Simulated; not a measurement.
## Sc$_{6}$FeTe$_{2}$: single-point calculation

System: Sc$_{6}$FeTe$_{2}$ (P-62m, 9 atoms in the cell).
Method: DFT PBEsol, scalar-relativistic, plane waves, PAW, no spin polarisation.

The structure derives from a Materials Project entry. It belongs to a series of runs on one base structure; here: the database's cell and atoms. Figures and captions count atoms from 1; the log counts them from 0 in places.

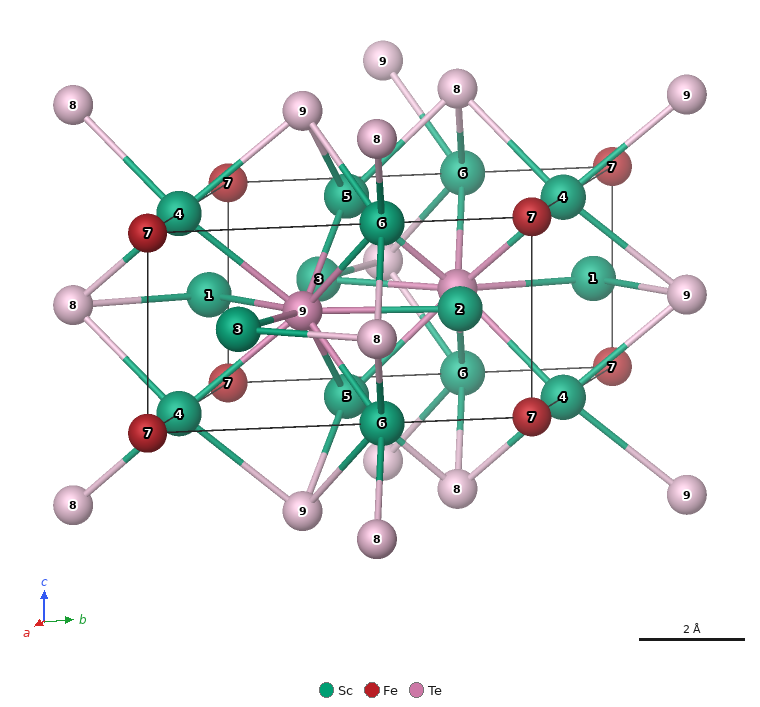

*The structure (ball-and-stick view of the cell of the calculation, seen slightly off an axis; neighbours outside the cell are drawn fainter; atoms are numbered from 1 in the order of the input). An atom can appear more than once, as a periodic image.*

**Key numbers**

```tsv
quantity	value
outcome	converged
space group (tolerance 0.01 Å)	P-62m (189)
electrons treated	114
free energy	−30925.9892 eV
Fermi energy	11.634 eV
gap on the k-point mesh	none (metallic)
pressure	−4.68 GPa
largest force (length of the vector)	0.473 eV/Å
hardware	2 threads of AMD EPYC (Zen 5), 32 GiB of memory available, shared host
wall time	11 s (CPU time 22 s)
peak memory	0.82 GiB
```

**Notes**

The run has no spin polarisation, so a magnetic state may lie lower.

**Input file**
```yaml
crystal:
  lattice:
    - [7.7316354258, 0.0, 0.0]
    - [-3.8658177129, 6.6957926915, 0.0]
    - [0.0, 0.0, 3.84818603]
  atoms:
    - { symbol: Sc, position: [0.23631497, 0.0, 0.5] }
    - { symbol: Sc, position: [0.76368503, 0.76368503, 0.5] }
    - { symbol: Sc, position: [0.0, 0.23631497, 0.5] }
    - { symbol: Sc, position: [0.61003693, 0.0, 0.0] }
    - { symbol: Sc, position: [0.38996307, 0.38996307, 0.0] }
    - { symbol: Sc, position: [0.0, 0.61003693, 0.0] }
    - { symbol: Fe, position: [0.0, 0.0, 0.0] }
    - { symbol: Te, position: [0.33333333, 0.66666667, 0.5] }
    - { symbol: Te, position: [0.66666667, 0.33333333, 0.5] }
basis:
  ecutwfc: 420
kpoints:
  mp_grid: { grid: [6, 6, 10] }
hamiltonian:
  xc: pbesol
scf:
  occupations: { method: gaussian, width: 0.1 }
output:
  forces: true
  stress: true
  eigenvalues: true
  populations: true
  write_density: true
  write_potential: true
  elf: true
  volumetric_format: npy
```

Command:
```bash
dft run input.yaml --threads 2 --pin off --max-ram 5120MiB --backend cpu --events-out ev --progress --plain --runs-dir out
```

**Output**
```
Engine: dft, x86_64-unknown-linux-gnu
Pseudopotentials: kind: paw
Pseudopotential: Sc, paw, valence charge 11, recommended cutoff 420 eV (normal), Sc.paw
Pseudopotential: Fe, paw, valence charge 16, recommended cutoff 420 eV (normal), Fe.paw
Pseudopotential: Te, paw, valence charge 16, recommended cutoff 420 eV (normal), Te.paw
Functional definition: PBEsol
  exchange = pbesol_x
  correlation = pbesol_c
Crystal: 9 atoms, lattice volume = 199.218 Å³
Basis set: ecut = 420 eV, 3955 PW (Γ), exchange–correlation on 108×108×54 points (8 copies of the dense FFT grid, shifted against one another)
Bands: 69, of which v1, the nominal top of the filled ones, is band 57 counted from 1 (56 counted from 0)
Symmetry: 12 space group operations
Space group: P-62m (ITA 189), of the structure as read, at distance tolerance 5.8e-5 Å
k-points: 42 of 360 (time reversal used)
Non-local potential: Sc, projectors of the file, l = 0: 3, l = 1: 2, l = 2: 3, l = 3: 1
Non-local potential: Fe, projectors of the file, l = 0: 3, l = 1: 2, l = 2: 3, l = 3: 1
Non-local potential: Te, projectors of the file, l = 0: 2, l = 1: 2, l = 2: 2, l = 3: 2
PAW form: soft (Blöchl's): semilocal exchange-correlation on the pseudo side does not see the compensation charge
PAW frozen core: Sc, regenerated for the run's functional, and the local potential with it (the file was generated under x = pbe(κ = 0.804, μ = 0.2195149727645171), c = pbe(β = 0.06672455060314922))
PAW frozen core: Fe, regenerated for the run's functional, and the local potential with it (the file was generated under x = pbe(κ = 0.804, μ = 0.2195149727645171), c = pbe(β = 0.06672455060314922))
PAW frozen core: Te, regenerated for the run's functional, and the local potential with it (the file was generated under x = pbe(κ = 0.804, μ = 0.2195149727645171), c = pbe(β = 0.06672455060314922))
PAW one-centre angular grid: Sc, 590 points (default); XC on 64 Gauss nodes
PAW one-centre angular grid: Fe, 590 points (default); XC on 64 Gauss nodes
PAW one-centre angular grid: Te, 590 points (default); XC on 64 Gauss nodes
Initial density: superposition of atomic densities (neutral atoms: chi_scale 0, normalization atom), corrected by the library's trained network
Initial wavefunctions: pseudopotential atomic-orbital guess
Functional: x = pbesol(κ = 0.804, μ = 0.12345679012345678), c = pbesol(β = 0.046)
SCF iter   1: F=—  HF=-30925.992677 eV  |F-HF|=—  |Δ(HF+E_count)|=         —  Δρ=5.05e-3  dr2=6.31e-2  ethr=1.77e-3  ⟨swp⟩=7.6  Hψ=11248  notcnv=0
preconditioner: auto → Kerker (q_TF=auto, 2.486 Å⁻¹)  [metal: Δε(μ)=0.021 eV  Ē_g=4.570 eV  σ=0.100 eV  W_gap=0.12  n_scr=56 (ndim 8)  ℏωp=16.2 eV  f_vac=0.000  D(μ)=10.56/eV (n_scr^D=98)]
SCF iter   2: F=—  HF=-30925.990685 eV  |F-HF|=—  |Δ(HF+E_count)|=   1.99e-3  Δρ=2.28e-3  dr2=9.79e-3  ethr=5.53e-5  ⟨swp⟩=2.0  Hψ=3968  notcnv=0  defer=16
SCF iter   3: F=—  HF=-30925.989171 eV  |F-HF|=—  |Δ(HF+E_count)|=   1.51e-3  Δρ=1.07e-3  dr2=2.21e-3  ethr=8.58e-6  ⟨swp⟩=2.4  Hψ=4715  notcnv=0  defer=16
SCF iter   4: F=—  HF=-30925.989106 eV  |F-HF|=—  |Δ(HF+E_count)|=   6.43e-5  Δρ=3.32e-4  dr2=2.25e-4  ethr=1.93e-6  ⟨swp⟩=1.6  Hψ=2807  notcnv=0  defer=16
SCF iter   5: F=—  HF=-30925.989091 eV  |F-HF|=—  |Δ(HF+E_count)|=   1.52e-5  Δρ=4.98e-5  dr2=8.31e-6  ethr=1.97e-7  ⟨swp⟩=2.0  Hψ=3193  notcnv=0  defer=16
SCF iter   6: F=—  HF=-30925.989160 eV  |F-HF|=—  |Δ(HF+E_count)|=   6.86e-5  Δρ=4.04e-5  dr2=4.26e-6  ethr=7.29e-9  ⟨swp⟩=2.0  Hψ=3913  notcnv=0  defer=16
SCF iter   7: F=—  HF=-30925.989160 eV  |F-HF|=—  |Δ(HF+E_count)|=   1.76e-7  Δρ=1.36e-5  dr2=5.04e-7  ethr=3.73e-9  ⟨swp⟩=1.1  Hψ=2769  notcnv=0  defer=20
SCF iter   8: F=-30925.989160 eV  HF=-30925.989160 eV  |F-HF|=1.12e-8  |Δ(HF+E_count)|=   3.08e-8  Δρ=2.64e-6  dr2=1.31e-8  ethr=8.77e-11  ⟨swp⟩=16.3  Hψ=18871  notcnv=0
SCF 1 converged in 8 iterations: F = -30925.989160 eV  dr2 = 1.31e-8
  greatest PAW one-centre occupation: 1.000 electrons in one spin orbital (limit 2), on the Fe atom at site 6 (counted from 0), in its partial waves of l = 0
```

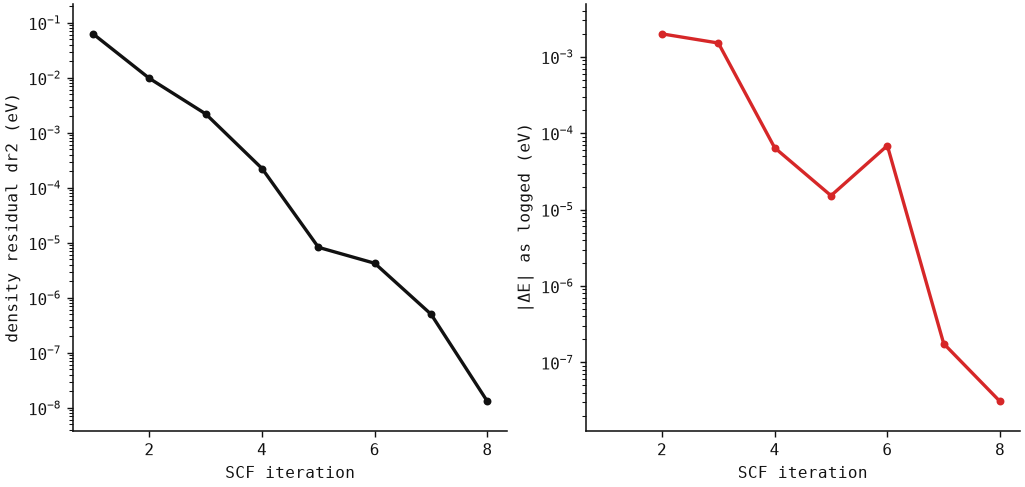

*Convergence of the self-consistent field: density residual dr2 and size of the energy change against the SCF iteration.*

The residual falls at every step.

```
SCF converged after 8 iterations
Free energy (F): -30925.989160 eV
Harris-Foulkes:  -30925.989160 eV  (|F-HF|=1.12e-8)
Internal energy: -30925.936140 eV  (E = F + TS)
E sigma→0 (E₀):  -30925.962650 eV
Entropy (-TS):   -0.053020 eV (-5.891 meV/atom)
Fermi energy:    11.633981 eV
--- Per-component energies (eV) ---
  E_band       = -1647.218388
  E_kinetic    = 2285.246337
  E_local      = -10026.521559  (includes V_loc(G=0)·N_el)
  E_nonlocal   = 108.497178
  E_hartree    = 4440.398281
  E_xc         = -987.202197
  E_vxc        = -1135.664260  (∫ρ·V_xc dr)
  E_paw        = -16099.463235  (= ΣΔE_a)
  E_vpaw       = -1759.578153  (= ΣTr[D̂ρ^β])
  E_aug_tail   = 0.000430  (compensation charges beyond the density's cutoff)
  E_ewald      = -10648.594357
  E_core_change = 1.702982  (= ΣΔE_core)
  E_smearing   = -0.053020  (= −TS)
  E_closure    = -0.000000  (closes the sum)
  Σ components = -30925.989160   (vs F -30925.989160, Δ=0.00e0)
--- Forces (eV/Å), atoms counted from 1 ---
  atom   1  Sc    -0.47306538     0.00000000     0.00000000
  atom   2  Sc     0.23653269     0.40968664    -0.00000000
  atom   3  Sc     0.23653269    -0.40968664    -0.00000000
  atom   4  Sc     0.25325161    -0.00000000    -0.00000000
  atom   5  Sc    -0.12662581    -0.21932233     0.00000000
  atom   6  Sc    -0.12662581     0.21932233     0.00000000
  atom   7  Fe     0.00000000    -0.00000000    -0.00000000
  atom   8  Te    -0.00000000     0.00000000     0.00000000
  atom   9  Te    -0.00000000    -0.00000000     0.00000000
  max |Σ_I F_I| component: 4.57e-17 eV/Å
--- Stress (GPa, compression-positive) ---
       -4.362576       0.000000       0.000000
        0.000000      -4.362576       0.000000
        0.000000       0.000000      -5.320922
  P = ⅓ Tr σ = -4.6820 GPa (-46.820 kbar)
--- Band table (eV; the first three rows and the last of 42) ---
  k-point 0: bands = ["-74.4818", "-40.7384", "-40.6738", "-40.6738", "-38.0203", "-38.0178", "-38.0178", "-37.4697", "-37.4470", "-37.4470", "-26.0016", "-26.0016", "-26.0007", "-26.0007", "-25.9850", "-25.9850", "-25.9846", "-25.9846", "-25.9799", "-25.9797", "-16.8383", "-16.8014", "-16.8014", "-16.7622", "-16.7494", "-16.7494", "-16.6925", "-16.6925", "-16.6853", "-16.3319", "-16.2736", "-16.2736", "-16.1851", "-16.1415", "-16.1415", "-16.1378", "-16.1271", "-16.1271", "-1.1858", "-0.6951", "6.1734", "6.1734", "7.2749", "7.2749", "7.4013", "9.0549", "9.5427", "9.5755", "9.9909", "9.9909", "10.2286", "10.2286", "10.4234", "10.4234", "10.6221", "11.8513", "11.8513", "12.4448", "12.4601", "12.4601", "12.6232", "12.7816", "12.7816", "12.7971", "12.7971", "13.1089", "13.1251", "13.1251", "13.3358"]
  k-point 1: bands = ["-74.4817", "-40.7388", "-40.6737", "-40.6737", "-38.0199", "-38.0175", "-38.0175", "-37.4693", "-37.4469", "-37.4469", "-26.0015", "-26.0015", "-26.0007", "-26.0007", "-25.9851", "-25.9851", "-25.9848", "-25.9848", "-25.9793", "-25.9790", "-16.8362", "-16.8012", "-16.8012", "-16.7664", "-16.7561", "-16.7561", "-16.6909", "-16.6909", "-16.6839", "-16.3321", "-16.2723", "-16.2723", "-16.1861", "-16.1427", "-16.1423", "-16.1423", "-16.1290", "-16.1290", "-1.1254", "-0.6598", "6.2482", "6.2482", "7.3038", "7.3038", "7.4826", "8.7503", "8.8505", "9.7439", "10.0087", "10.0087", "10.2290", "10.2290", "10.4950", "10.4950", "10.7960", "11.7410", "11.7410", "12.3629", "12.3791", "12.3791", "12.5439", "12.5439", "12.7177", "12.9722", "12.9722", "13.0338", "13.2580", "13.2580", "13.3149"]
  k-point 2: bands = ["-74.4817", "-40.7399", "-40.6734", "-40.6734", "-38.0190", "-38.0169", "-38.0169", "-37.4681", "-37.4467", "-37.4467", "-26.0015", "-26.0015", "-26.0008", "-26.0008", "-25.9855", "-25.9855", "-25.9853", "-25.9853", "-25.9775", "-25.9773", "-16.8306", "-16.8007", "-16.8007", "-16.7769", "-16.7730", "-16.7730", "-16.6872", "-16.6872", "-16.6806", "-16.3326", "-16.2690", "-16.2690", "-16.1888", "-16.1554", "-16.1443", "-16.1443", "-16.1340", "-16.1340", "-0.9582", "-0.5633", "6.4526", "6.4526", "7.3855", "7.3855", "7.4738", "8.0595", "8.0679", "9.9230", "10.0350", "10.0350", "10.2149", "10.2149", "10.7270", "10.7270", "10.9313", "11.5328", "11.5328", "12.0922", "12.0922", "12.1702", "12.3585", "12.3585", "12.6327", "12.8712", "13.0215", "13.0215", "13.3891", "13.5323", "13.5323"]
  k-point 41: bands = ["-74.4817", "-40.7427", "-40.6726", "-40.6726", "-38.0159", "-38.0159", "-38.0154", "-37.4648", "-37.4464", "-37.4464", "-26.0015", "-26.0011", "-26.0011", "-26.0007", "-25.9868", "-25.9865", "-25.9865", "-25.9862", "-25.9728", "-25.9728", "-16.8176", "-16.8176", "-16.8096", "-16.8096", "-16.7981", "-16.7919", "-16.6935", "-16.6700", "-16.6700", "-16.3294", "-16.2703", "-16.2703", "-16.1938", "-16.1708", "-16.1569", "-16.1569", "-16.1435", "-16.1435", "-0.3522", "-0.3522", "6.1185", "6.1185", "6.7813", "7.3662", "7.3662", "7.8606", "9.0538", "10.1135", "10.1135", "10.1166", "10.3621", "10.3621", "10.3851", "10.8500", "10.8500", "11.3365", "11.5371", "11.5942", "11.6832", "11.6832", "11.9294", "11.9294", "12.8847", "12.8847", "13.3991", "13.3991", "13.6707", "13.8564", "13.8564"]
--- Löwdin populations: 9 sites ---
  site symbol       q [e]
     0     Sc     10.7534
     1     Sc     10.7534
     2     Sc     10.7534
     3     Sc     10.7155
     4     Sc     10.7155
     5     Sc     10.7155
     6     Fe     16.0269
     7     Te     16.2282
     8     Te     16.2282
  spilling = 0.009737 (of n_electrons = 114.000000)
```

**File populations.tsv**
```
# site	symbol	l	j	q
# orbitals = lowdin
# n_electrons = 114.000000
# spilling = 0.009737
0	Sc	0_3S	-	1.970211
0	Sc	0_4S	-	0.807154
0	Sc	1_3P	-	5.989726
0	Sc	2_3D	-	1.986357
1	Sc	0_3S	-	1.970211
1	Sc	0_4S	-	0.807154
1	Sc	1_3P	-	5.989726
1	Sc	2_3D	-	1.986357
2	Sc	0_3S	-	1.970211
2	Sc	0_4S	-	0.807154
2	Sc	1_3P	-	5.989726
2	Sc	2_3D	-	1.986357
3	Sc	0_3S	-	1.977615
3	Sc	0_4S	-	0.716336
3	Sc	1_3P	-	5.992920
3	Sc	2_3D	-	2.028592
4	Sc	0_3S	-	1.977615
4	Sc	0_4S	-	0.716336
4	Sc	1_3P	-	5.992920
4	Sc	2_3D	-	2.028592
5	Sc	0_3S	-	1.977615
5	Sc	0_4S	-	0.716336
5	Sc	1_3P	-	5.992920
5	Sc	2_3D	-	2.028592
6	Fe	0_3S	-	1.977725
6	Fe	0_4S	-	0.914750
6	Fe	1_3P	-	5.989095
6	Fe	2_3D	-	7.145325
7	Te	0_5S	-	1.696134
7	Te	1_5P	-	4.535281
7	Te	2_4D	-	9.996738
8	Te	0_5S	-	1.696134
8	Te	1_5P	-	4.535281
8	Te	2_4D	-	9.996738
```

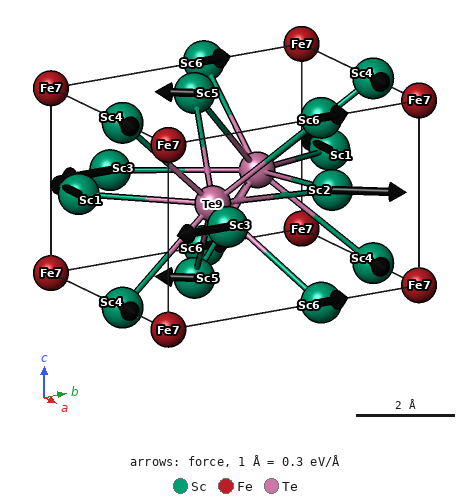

*Forces on the atoms as black arrows (ball-and-stick view of the cell of the calculation, seen slightly off an axis; atoms are numbered from 1 in the order of the input).*

The largest act on Sc1, Sc2, Sc3 (0.47 eV/Å); Sc4, Sc5, Sc6 (0.25 eV/Å). The geometry is not a stationary point of this energy.

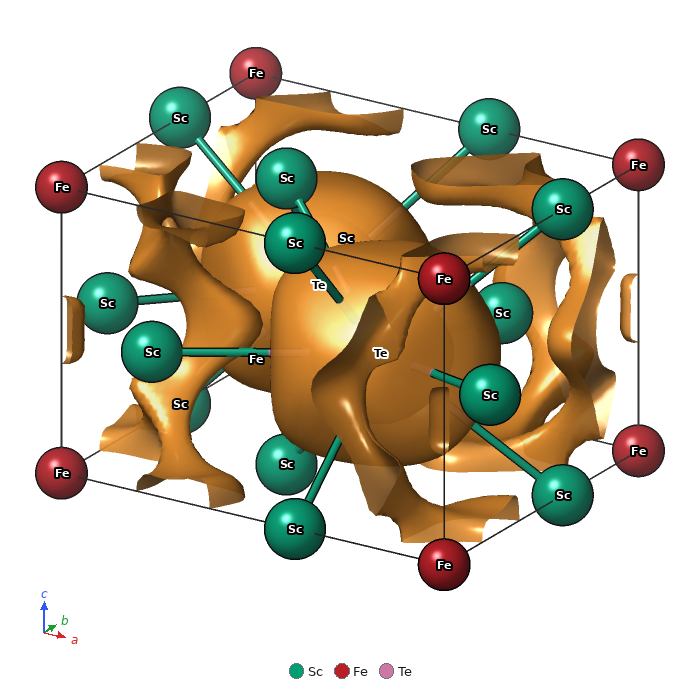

*Isosurface of the ELF at 0.5 (orange), seen slightly off an axis. Only the valence region is drawn (cores and ρ < 0.01 e/Å³ removed). Sticks mark near contacts. The outline is the cell set on symmetry axes.*

Values along the shortest contacts: Sc–Fe (2.65 Å): the ELF is about 0.20 at the midpoint (no localised pair between them). Sc–Te (3.02 Å): the ELF is about 0.40 at the midpoint (a polar contact without a shared pair, in a metal). The fields are those of the smooth PAW valence density.

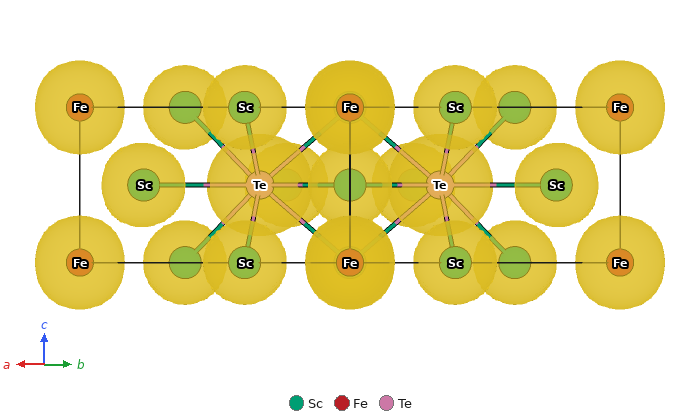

*Isosurface of the valence electron density at 0.3 e/Å³ (yellow), seen along [110]. Sticks mark near contacts. The outline is the cell set on symmetry axes.*

At this value the density breaks into separate islands; it holds about 80 % of the electrons treated as valence (semicore included). It is pinched off along the Sc–Fe (2.65 Å), Sc–Te (3.02 Å) and Sc–Te (3.07 Å) contacts. On the grid the lowest density along these lines, outside the cores, is 0.24 e/Å³ (Sc–Fe, 2.65 Å), 0.17 e/Å³ (Sc–Te, 3.02 Å) and 0.16 e/Å³ (Sc–Te, 3.07 Å).
